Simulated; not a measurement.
# Run report: GdBi₂BrO₄, single-point calculation

The run: single-point calculation of GdBi₂BrO₄ (P4/mmm, 8 atoms in the cell). Method and program: DFT PBE, scalar-relativistic, plane waves, PAW, spin-polarised.

The structure derives from an entry of the Crystallography Open Database. Figures and captions count atoms from 1; the log counts them from 0 in places.

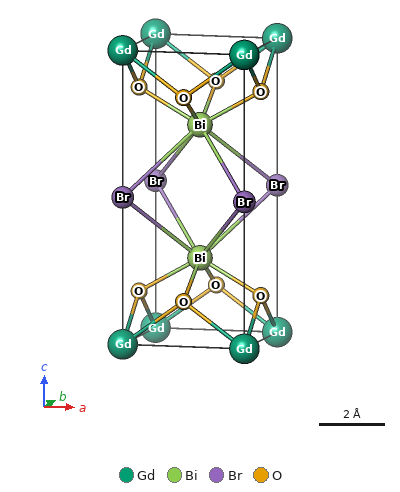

Figure 1. The input geometry (ball-and-stick view of the cell of the calculation, seen slightly off an axis). An atom can appear more than once, as a periodic image.

**Summary**

```csv
quantity,value
outcome,converged
space group (tolerance 0.01 Å),P4/mmm (123)
electrons treated,79
free energy,−39183.9328 eV
Fermi energy,10.000 eV
gap on the k-point mesh,1.01 eV
net moment of the cell,7.00 μB
integrated absolute moment,7.00 μB
pressure,2.51 GPa
largest force (length of the vector),0.028 eV/Å
hardware,"8 threads of Arm Neoverse V1, 24 GiB of memory available, shared host"
wall time,6.7 s (CPU time 48 s)
peak memory,0.84 GiB
```

The electronic state found may not be the lowest one. Semilocal DFT without U tends to delocalise the f electrons of such compounds and to underestimate the gap. Spin–orbit coupling is left out, which matters for Bi.

**Input**
```yaml
crystal:
  lattice:
    - [3.90874289, 0.0, 0.0]
    - [0.0, 3.90874289, 0.0]
    - [0.0, 0.0, 9.20247183]
  atoms:
    - { symbol: Gd, position: [0.0, 0.0, 0.0], spin: 7.0 }
    - { symbol: Bi, position: [0.5, 0.5, 0.7265] }
    - { symbol: Bi, position: [0.5, 0.5, 0.2735] }
    - { symbol: Br, position: [0.0, 0.0, 0.5] }
    - { symbol: O, position: [0.5, 0.0, 0.847] }
    - { symbol: O, position: [0.0, 0.5, 0.847] }
    - { symbol: O, position: [0.5, 0.0, 0.153] }
    - { symbol: O, position: [0.0, 0.5, 0.153] }
basis:
  ecutwfc: 420
kpoints:
  mp_grid: { grid: [6, 6, 2] }
hamiltonian:
  xc: pbe
scf:
  occupations: { method: gaussian, width: 0.1 }
  lower_state_search: "off"
output:
  forces: true
  stress: true
  eigenvalues: true
  populations: true
  hubbard: { sites: [{ species: Gd, l: f }] }
magnetization:
  spin_polarized: true
```

Command:
```bash
dft run input.yaml --threads 8 --pin off --max-ram 14336MiB --backend cpu --events-out ev --progress --plain --runs-dir out
```

**Log**
```
Gd: projections on atomic orbitals take those of the free atom [Kr 4d10] 4f7 5s2 5p6 5d1 6s2, of charge +0.00 (hamiltonian.pseudopotentials.projection_atoms); the dataset's partial waves leave at most 2.5e-4 of an orbital's norm unspanned inside its sphere
Engine: dft, aarch64-unknown-linux-gnu
Pseudopotentials: kind: paw
Pseudopotential: Gd, paw, valence charge 18, recommended cutoff 420 eV (normal), Gd.paw
Pseudopotential: Bi, paw, valence charge 15, recommended cutoff 420 eV (normal), Bi.paw
Pseudopotential: Br, paw, valence charge 7, recommended cutoff 420 eV (normal), Br.paw
Pseudopotential: O, paw, valence charge 6, recommended cutoff 420 eV (normal), O.paw
Functional definition: PBE
  parameter kappa = 0.804
  parameter beta = 0.06672455060314922
  exchange = pbe_x(kappa = kappa, mu = beta*pi^2/3)
  correlation = pbe_c(beta = beta)
Crystal: 8 atoms, lattice volume = 140.598 Å³
Basis set: ecut = 420 eV, 2751 PW (Γ), exchange–correlation on 54×54×128 points (8 copies of the dense FFT grid, shifted against one another)
Bands: 52, of which v1, the nominal top of the filled ones, is band 40 counted from 1 (39 counted from 0)
Symmetry: 16 space group operations
Space group: P4/mmm (ITA 123), of the structure as read, at distance tolerance 5.2e-5 Å
Magnetic group: BNS 123.339 (UNI 999), of the structure as read, at distance tolerance 5.2e-5 Å
k-points: 20 of 72
Non-local potential: Gd, projectors of the file, l = 0: 3, l = 1: 2, l = 2: 2, l = 3: 3
Non-local potential: Bi, projectors of the file, l = 0: 2, l = 1: 2, l = 2: 2, l = 3: 2
Non-local potential: Br, projectors of the file, l = 0: 2, l = 1: 2, l = 2: 2
Non-local potential: O, projectors of the file, l = 0: 2, l = 1: 2, l = 2: 1
PAW form: soft (Blöchl's): semilocal exchange-correlation on the pseudo side does not see the compensation charge
PAW one-centre angular grid: Gd, 590 points (default); XC on 64 Gauss nodes
PAW one-centre angular grid: Bi, 590 points (default); XC on 64 Gauss nodes
PAW one-centre angular grid: Br, 110 points (default); XC on 64 Gauss nodes
PAW one-centre angular grid: O, 110 points (default); XC on 64 Gauss nodes
Initial density: superposition of atomic densities (chi_scale 0.1, normalization cell, long waves kept (reshape's long-wave potential 0.19 eV rms))
Starting moments: Σ|m| = 7 μB on 1 of 8 sites
Initial wavefunctions: pseudopotential atomic-orbital guess
Functional: x = pbe(κ = 0.804, μ = 0.2195149727645171), c = pbe(β = 0.06672455060314922)
SCF iter   1: F=—  HF=-39194.709141 eV  |F-HF|=—  |Δ(HF+E_count)|=         —  Δρ=3.98e-1 (↑1.39e-1 ↓3.98e-1)  dr2=6.70e2  dr2_m=2.53e1  M=0.918 μB ∫|m|=0.925 μB  β_m=0.02  ethr=3.10e-3  ⟨swp⟩=6.3  Hψ=7696  notcnv=0  defer=2
Mixer restart at iter 1: flushing history
preconditioner: auto → Kerker (q_TF=auto, 2.478 Å⁻¹)  [metal: Δε(μ)=0.013 eV  Ē_g=14.968 eV  σ=0.100 eV  W_gap=0.07  n_scr=38 (ndim 8)  ℏωp=27.5 eV  f_vac=0.000  D(μ)=9.88/eV (n_scr^D=102)]
spin=Collinear: Kerker preconditioning applied to the charge; magnetization (m = ρ↑ − ρ↓) channel mixes plain (no charge-response kernel on spin).
SCF iter   2: F=—  HF=-39183.732866 eV  |F-HF|=—  |Δ(HF+E_count)|=    1.10e1  Δρ=1.25e-1 (↑1.25e-1 ↓9.71e-2)  dr2=1.13e2  dr2_m=3.32e0  M=4.814 μB ∫|m|=4.901 μB  β_m=0.07  ethr=3.10e-3  ⟨swp⟩=2.7  Hψ=4123  notcnv=0  defer=145
Mixer restart at iter 2: flushing history
SCF iter   3: F=—  HF=-39182.897037 eV  |F-HF|=—  |Δ(HF+E_count)|=   8.36e-1  Δρ=1.36e-1 (↑1.13e-1 ↓1.36e-1)  dr2=5.98e0  dr2_m=1.93e1  M=7.000 μB ∫|m|=7.062 μB  β_m=0.20  ethr=3.10e-3  ⟨swp⟩=3.5  Hψ=4368  notcnv=0  defer=116
Mixer restart at iter 3: flushing history
SCF iter   4: F=—  HF=-39182.542848 eV  |F-HF|=—  |Δ(HF+E_count)|=   3.54e-1  Δρ=1.11e-1 (↑9.22e-2 ↓1.11e-1)  dr2=5.68e0  dr2_m=1.27e1  M=7.000 μB ∫|m|=7.015 μB  β_m=0.34  ethr=3.10e-3  ⟨swp⟩=1.6  Hψ=3229  notcnv=0  defer=104
Mixer restart at iter 4: flushing history
SCF iter   5: F=—  HF=-39181.848819 eV  |F-HF|=—  |Δ(HF+E_count)|=   6.94e-1  Δρ=7.65e-2 (↑6.38e-2 ↓7.65e-2)  dr2=5.26e0  dr2_m=5.81e0  M=7.000 μB ∫|m|=7.000 μB  β_m=0.65  ethr=3.10e-3  ⟨swp⟩=2.0  Hψ=3789  notcnv=0  defer=126
Mixer restart at iter 5: flushing history
SCF iter   6: F=—  HF=-39180.861189 eV  |F-HF|=—  |Δ(HF+E_count)|=   9.88e-1  Δρ=3.45e-2 (↑2.91e-2 ↓3.45e-2)  dr2=4.39e0  dr2_m=8.92e-1  M=7.000 μB ∫|m|=7.000 μB  β_m=1.00  ethr=3.10e-3  ⟨swp⟩=2.0  Hψ=3957  notcnv=0  defer=110
SCF iter   7: F=—  HF=-39181.064260 eV  |F-HF|=—  |Δ(HF+E_count)|=   2.03e-1  Δρ=1.45e-2 (↑5.65e-3 ↓1.45e-2)  dr2=5.32e-1  dr2_m=8.88e-2  M=7.000 μB ∫|m|=7.002 μB  β_m=0.30  ethr=3.10e-3  ⟨swp⟩=3.5  Hψ=3954  notcnv=0  defer=119
Mixer restart at iter 7: flushing history
spin-set hold released at iteration 7 (site moments contracting): the magnetisation degrees of freedom join the quasi-Newton model from the next iteration; the mixer history was flushed
SCF iter   8: F=—  HF=-39182.565696 eV  |F-HF|=—  |Δ(HF+E_count)|=    1.50e0  Δρ=9.32e-3 (↑4.67e-3 ↓9.32e-3)  dr2=3.38e-1  dr2_m=4.05e-2  M=7.000 μB ∫|m|=7.002 μB  β_m=0.65  ethr=6.74e-4  ⟨swp⟩=2.5  Hψ=3658  notcnv=0  defer=157
SCF iter   9: F=—  HF=-39183.979609 eV  |F-HF|=—  |Δ(HF+E_count)|=    1.41e0  Δρ=4.72e-3 (↑4.72e-3 ↓3.29e-3)  dr2=1.27e-1  dr2_m=1.90e-3  M=7.000 μB ∫|m|=7.002 μB  β_m=0.54  ethr=4.28e-4  ⟨swp⟩=2.9  Hψ=4435  notcnv=0  defer=141
SCF iter  10: F=—  HF=-39183.941141 eV  |F-HF|=—  |Δ(HF+E_count)|=   3.85e-2  Δρ=1.55e-3 (↑1.55e-3 ↓1.35e-3)  dr2=5.98e-2  dr2_m=1.87e-4  M=7.000 μB ∫|m|=7.000 μB  β_m=0.77  ethr=1.61e-4  ⟨swp⟩=2.5  Hψ=4207  notcnv=0  defer=145
SCF iter  11: F=—  HF=-39183.937227 eV  |F-HF|=—  |Δ(HF+E_count)|=   3.91e-3  Δρ=7.34e-4 (↑7.34e-4 ↓7.29e-4)  dr2=2.96e-2  dr2_m=1.09e-5  M=7.000 μB ∫|m|=7.001 μB  β_m=0.89  ethr=7.57e-5  ⟨swp⟩=1.5  Hψ=2127  notcnv=0  defer=145
SCF iter  12: F=—  HF=-39183.934083 eV  |F-HF|=—  |Δ(HF+E_count)|=   3.14e-3  Δρ=6.14e-4 (↑5.51e-4 ↓6.14e-4)  dr2=4.78e-3  dr2_m=3.89e-6  M=7.000 μB ∫|m|=7.001 μB  β_m=0.91  ethr=3.75e-5  ⟨swp⟩=1.8  Hψ=2282  notcnv=0  defer=145
SCF iter  13: F=—  HF=-39183.933242 eV  |F-HF|=—  |Δ(HF+E_count)|=   8.41e-4  Δρ=6.16e-4 (↑6.16e-4 ↓5.77e-4)  dr2=3.14e-3  dr2_m=1.06e-5  M=7.000 μB ∫|m|=7.001 μB  β_m=0.76  ethr=6.05e-6  ⟨swp⟩=2.0  Hψ=3165  notcnv=0  defer=145
SCF iter  14: F=—  HF=-39183.932656 eV  |F-HF|=—  |Δ(HF+E_count)|=   5.86e-4  Δρ=1.35e-4 (↑1.22e-4 ↓1.35e-4)  dr2=2.32e-4  dr2_m=8.21e-7  M=7.000 μB ∫|m|=7.001 μB  β_m=0.88  ethr=3.97e-6  ⟨swp⟩=2.0  Hψ=2606  notcnv=0  defer=145
SCF iter  15: F=—  HF=-39183.932757 eV  |F-HF|=—  |Δ(HF+E_count)|=   1.01e-4  Δρ=5.35e-5 (↑5.35e-5 ↓4.81e-5)  dr2=3.69e-5  dr2_m=1.50e-7  M=7.000 μB ∫|m|=7.001 μB  β_m=0.94  ethr=2.94e-7  ⟨swp⟩=2.0  Hψ=3522  notcnv=0  defer=145
SCF iter  16: F=—  HF=-39183.932749 eV  |F-HF|=—  |Δ(HF+E_count)|=   8.50e-6  Δρ=2.33e-5 (↑1.82e-5 ↓2.33e-5)  dr2=4.12e-6  dr2_m=1.18e-7  M=7.000 μB ∫|m|=7.001 μB  β_m=0.97  ethr=4.67e-8  ⟨swp⟩=2.0  Hψ=3516  notcnv=0  defer=145
SCF iter  17: F=—  HF=-39183.932750 eV  |F-HF|=—  |Δ(HF+E_count)|=   1.56e-6  Δρ=6.41e-6 (↑5.80e-6 ↓6.41e-6)  dr2=5.65e-7  dr2_m=1.22e-9  M=7.000 μB ∫|m|=7.001 μB  β_m=0.99  ethr=5.22e-9  ⟨swp⟩=2.0  Hψ=3505  notcnv=0  defer=145
SCF iter  18: F=-39183.932751 eV  HF=-39183.932751 eV  |F-HF|=2.37e-8  |Δ(HF+E_count)|=   2.15e-7  Δρ=2.73e-6 (↑2.42e-6 ↓2.73e-6)  dr2=9.22e-8  dr2_m=1.89e-10  M=7.000 μB ∫|m|=7.001 μB  ethr=1.27e-10  ⟨swp⟩=12.9  Hψ=11657  notcnv=0
SCF 1 converged in 18 iterations: F = -39183.932751 eV  dr2 = 9.22e-8
  greatest PAW one-centre occupation: 0.999 electrons in one spin orbital (limit 2), on the Gd atom at site 0 (counted from 0), in its partial waves of l = 0
```

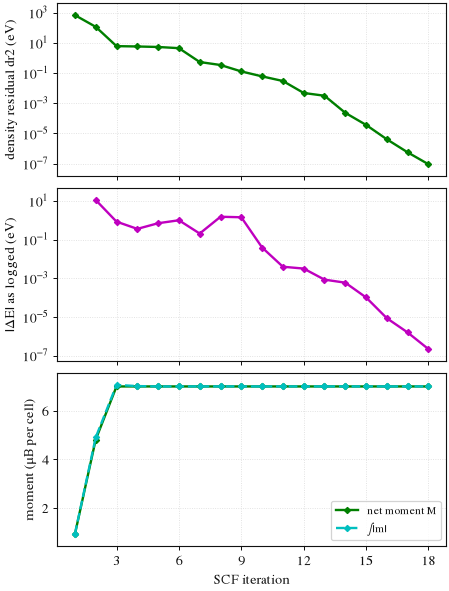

Figure 2. Convergence of the self-consistent field: density residual dr2, size of the energy change and magnetic moment against the SCF iteration. The residual falls at every step. The net moment goes from 0.9 to 7.0 μB per cell.

```
SCF converged after 18 iterations
Magnetization: 7.0000 μB (43.0000 up, 36.0000 down)
Absolute magnetization: 7.0010 μB (∫|ρ↑−ρ↓|, with the PAW one-centre terms)
Spin contamination: 0.0065 ħ² per cell (⟨S²⟩ above its minimum at these occupations)
Per-site moments (μB) at R_I (Å): [(6.8293388138423605, 0.993600278639275), (0.0009102443357394579, 0.9269070691272718), (0.000910244335739116, 0.926907069127272), (0.0011956754378162804, 1.4279705936263691), (0.005363457540147224, 0.9269070691272718), (0.0053634575401470186, 0.9269070691272718), (0.0053634575401472345, 0.926907069127272), (0.005363457540147167, 0.926907069127272)]
Free energy (F): -39183.932751 eV
Harris-Foulkes:  -39183.932751 eV  (|F-HF|=2.37e-8)
Internal energy: -39183.932751 eV  (E = F + TS)
E sigma→0 (E₀):  -39183.932751 eV
Fermi energy:    9.999868 eV
--- Per-component energies (eV) ---
  E_band       = -182.035410
  E_kinetic    = 1842.310230
  E_local      = -8288.653503  (includes V_loc(G=0)·N_el)
  E_nonlocal   = 1680.630471
  E_hartree    = 3221.661575
  E_xc         = -1099.117494
  E_vxc        = -1026.088060  (∫ρ·V_xc dr)
  E_paw        = -30656.286498  (= ΣΔE_a)
  E_vpaw       = -833.569775  (= ΣTr[D̂ρ^β])
  E_aug_tail   = 0.008885  (compensation charges beyond the density's cutoff)
  E_ewald      = -5884.486416
  E_smearing   = -0.000000  (= −TS)
  E_closure    = -0.000000  (closes the sum)
  Σ components = -39183.932751   (vs F -39183.932751, Δ=0.00e0)
--- Forces (eV/Å), atoms counted from 1 ---
  atom   1  Gd    -0.00000000    -0.00000000     0.00000000
  atom   2  Bi     0.00000000     0.00000000    -0.01922472
  atom   3  Bi     0.00000000     0.00000000     0.01922472
  atom   4  Br     0.00000000     0.00000000     0.00000000
  atom   5  O      0.00000000     0.00000000    -0.02796278
  atom   6  O      0.00000000     0.00000000    -0.02796278
  atom   7  O      0.00000000     0.00000000     0.02796278
  atom   8  O      0.00000000     0.00000000     0.02796278
  max |Σ_I F_I| component: 1.39e-17 eV/Å
--- Stress (GPa, compression-positive) ---
        2.591065       0.000000       0.000000
        0.000000       2.591065       0.000000
        0.000000       0.000000       2.349312
  P = ⅓ Tr σ = 2.5105 GPa (25.105 kbar)
--- Band table (eV; the first three rows and the last of 40) ---
  k-point 0 ↑: bands = ["-33.2261", "-12.9288", "-12.9254", "-12.7859", "-12.7764", "-12.7700", "-12.7700", "-12.7649", "-12.7649", "-12.6835", "-12.6832", "-11.3061", "-10.6564", "-10.6564", "-8.7484", "-7.6584", "-6.7349", "-6.4529", "-4.6970", "0.8852", "0.9381", "4.9405", "4.9405", "5.2480", "5.2480", "6.5232", "6.6912", "7.0780", "7.0948", "7.0948", "7.1819", "7.3340", "7.4041", "7.4041", "7.5069", "7.9251", "7.9251", "8.0049", "8.0049", "8.6977", "8.7958", "8.7958", "8.9992", "10.5039", "12.9204", "14.5547", "14.5547", "14.5789", "15.2348", "15.4326", "15.4326", "16.0093"]
  k-point 1 ↑: bands = ["-33.2261", "-12.9285", "-12.9257", "-12.7863", "-12.7759", "-12.7677", "-12.7677", "-12.7673", "-12.7673", "-12.6835", "-12.6833", "-11.3068", "-10.6563", "-10.6563", "-8.7387", "-7.6741", "-6.7349", "-6.4529", "-4.6827", "0.6387", "1.1874", "4.8993", "4.8993", "5.3018", "5.3018", "6.5259", "6.6813", "7.0768", "7.0949", "7.0949", "7.1918", "7.3340", "7.4179", "7.4179", "7.5538", "7.8257", "7.8257", "8.0715", "8.0715", "8.6909", "8.7927", "8.7927", "8.7935", "10.9177", "12.3936", "14.6838", "14.6838", "14.7219", "15.2348", "15.3008", "15.3008", "16.2148"]
  k-point 2 ↑: bands = ["-33.2234", "-12.9173", "-12.9108", "-12.7980", "-12.7975", "-12.7689", "-12.7676", "-12.7644", "-12.7594", "-12.6876", "-12.6871", "-11.2138", "-10.8668", "-10.6516", "-8.4709", "-7.6489", "-6.7264", "-6.5655", "-4.6307", "0.6673", "0.8171", "4.9295", "5.0720", "5.0950", "5.3314", "6.5543", "6.6574", "7.0493", "7.0693", "7.0814", "7.1909", "7.2946", "7.3558", "7.3940", "7.4489", "7.6808", "7.7509", "8.0524", "8.1198", "8.5573", "8.5825", "8.6601", "9.0520", "11.5115", "12.8688", "14.1124", "14.7438", "14.8077", "14.8600", "14.9023", "15.6280", "16.6618"]
  k-point 19 ↓: bands = ["-30.1625", "-12.8849", "-12.8849", "-12.8703", "-12.8703", "-12.7432", "-12.7338", "-12.7189", "-12.7155", "-12.6946", "-12.6945", "-9.6384", "-9.6384", "-8.5432", "-7.2869", "-7.2869", "-6.0915", "-6.0915", "-4.2466", "-1.0786", "-1.0467", "5.4862", "5.7257", "5.7257", "6.2608", "6.2608", "6.3370", "6.3953", "6.8688", "7.4511", "7.4511", "7.6062", "8.3814", "8.4700", "8.5000", "8.7814", "12.4639", "12.4639", "12.5533", "12.5837", "12.5837", "12.5946", "12.9235", "12.9235", "13.0013", "14.1933", "14.3574", "14.3574", "14.4166", "16.3235", "16.5626", "17.2360"]
--- Löwdin populations: 8 sites ---
  site symbol       q [e]    m [muB]
     0     Gd     16.9809     6.9366
     1     Bi     13.6681     0.0040
     2     Bi     13.6681     0.0040
     3     Br      7.4399     0.0007
     4      O      6.7409     0.0126
     5      O      6.7409     0.0126
     6      O      6.7409     0.0126
     7      O      6.7409     0.0126
  spilling = 0.003537 (of n_electrons = 79.000000)
--- Occupation matrices: 1 shell (Löwdin-built; ε = 2.00e-2, provisional) ---
  Gd0 f_4F: site group D4h (4/mmm)
  Gd0 f_4F up     Tr n = 6.9965  λ = 0.999 1.000 1.000 1.000 1.000 1.000 1.000  [7× z3 0.14 (T1u 0.43) Eu(0.57)]
  Gd0 f_4F dn     Tr n = 0.1319  λ = 0.008 0.010 0.010 0.018 0.018 0.018 0.050  [6× z3 0.17 (T1u 0.50) Eu(0.67) | z(x2-y2) 1.00 (A2u 1.00) B2u(1.00)]
  Tr n, λ and their labels are of the run-group-symmetrised matrices; stabiliser: 16 of 32 elements of G0×{1,Θ} (closed), max defect 2.8e-15 at τ = 4.2e-3
```

**File populations.tsv**
```
# site	symbol	l	j	q_up	q_dn
# orbitals = lowdin
# n_electrons = 79.000000
# spilling = 0.003537
# projection_atom_Gd: [Kr 4d10] 4f7 5s2 5p6 5d1 6s2
0	Gd	0_5S	-	0.987795	0.989443
0	Gd	0_6S	-	0.192014	0.182923
0	Gd	1_5P	-	2.991809	2.988351
0	Gd	2_5D	-	0.790581	0.729542
0	Gd	3_4F	-	6.996539	0.131904
1	Bi	0_6S	-	0.936260	0.936014
1	Bi	1_6P	-	0.902046	0.898329
1	Bi	2_5D	-	4.997714	4.997699
2	Bi	0_6S	-	0.936260	0.936014
2	Bi	1_6P	-	0.902046	0.898329
2	Bi	2_5D	-	4.997714	4.997699
3	Br	0_4S	-	0.966546	0.966419
3	Br	1_4P	-	2.753786	2.753193
4	O	0_2S	-	0.883295	0.881718
4	O	1_2P	-	2.493465	2.482426
5	O	0_2S	-	0.883295	0.881718
5	O	1_2P	-	2.493465	2.482426
6	O	0_2S	-	0.883295	0.881718
6	O	1_2P	-	2.493465	2.482426
7	O	0_2S	-	0.883295	0.881718
7	O	1_2P	-	2.493465	2.482426
```

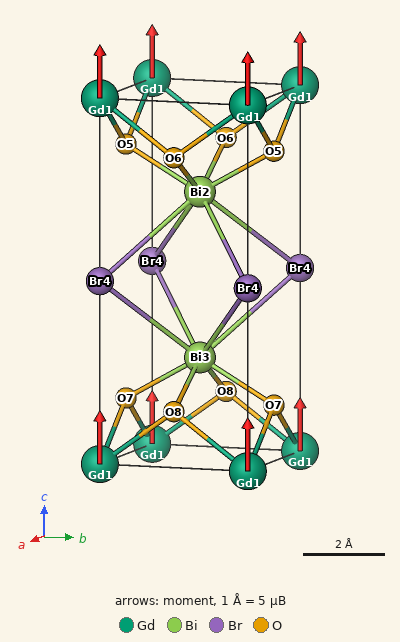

Figure 3. Magnetic moments of the sites as red arrows (ball-and-stick view of the cell of the calculation, seen slightly off an axis; atoms are numbered from 1 in the order of the input); small moments hardly show. The run is collinear, so the axis drawn is arbitrary. Site moments: Gd1 (6.83 μB). They are counted near the atoms and needn't add up to the moment of the cell.

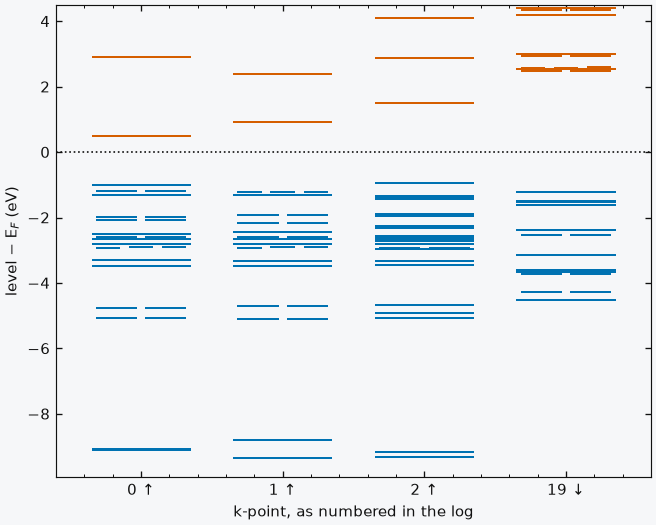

Figure 4. Kohn–Sham levels near the Fermi level (dotted) at the few k-points that the log prints; levels within 0.02 eV of each other stand side by side. Among these points the highest filled and lowest empty levels are 1.45 eV apart; the gap on the full mesh, 1.01 eV, has an edge at a point that isn't printed.
